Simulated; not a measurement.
# Heat capacity of LiH from its phonons

LiH (space group Fm3̄m, No. 225), a = 3.909 Å. The phonons behind the curve were computed with LDA by finite displacements in a 5 × 5 × 5 supercell (a plane-wave cutoff of 420 eV and 10 × 10 × 10 k-points for the unit cell), at the computed lattice constants.

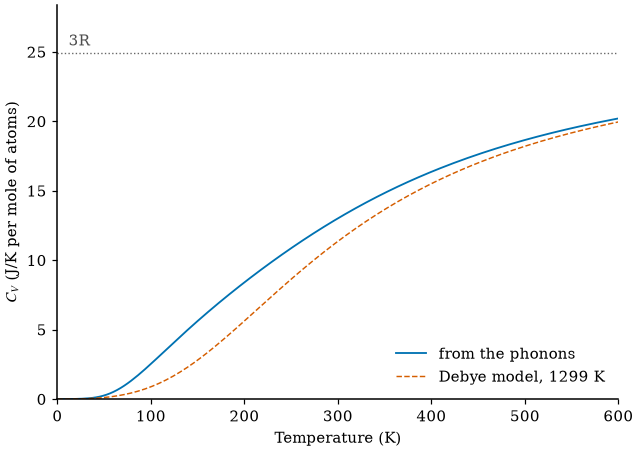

At 300 K the heat capacity is 13.0 J/K per mole of atoms, 52 % of the classical 3R = 24.9. It passes half of the classical value at 287 K. The highest phonon frequency is 1107 cm⁻¹, which corresponds to 1593 K: far below that temperature the stiffest modes are hardly excited. The dashed line is a Debye model with 1299 K, taken from the second moment of the spectrum. It departs most near 172 K, where it is 2.9 J/K lower than the sum over the computed modes. The calculation is harmonic and at constant volume, so a measured heat capacity at constant pressure lies somewhat higher at high temperature.

The run (finite-displacement phonons and thermal conductivity, LDA, LiH, 2 atoms in the unit cell, k-mesh 10×10×10, cutoff 420 eV, supercell 5×5×5, third-order supercell 5×5×5, dense mesh 27×27×27) took 87 min on 16 threads of Arm Neoverse V2, shared host.
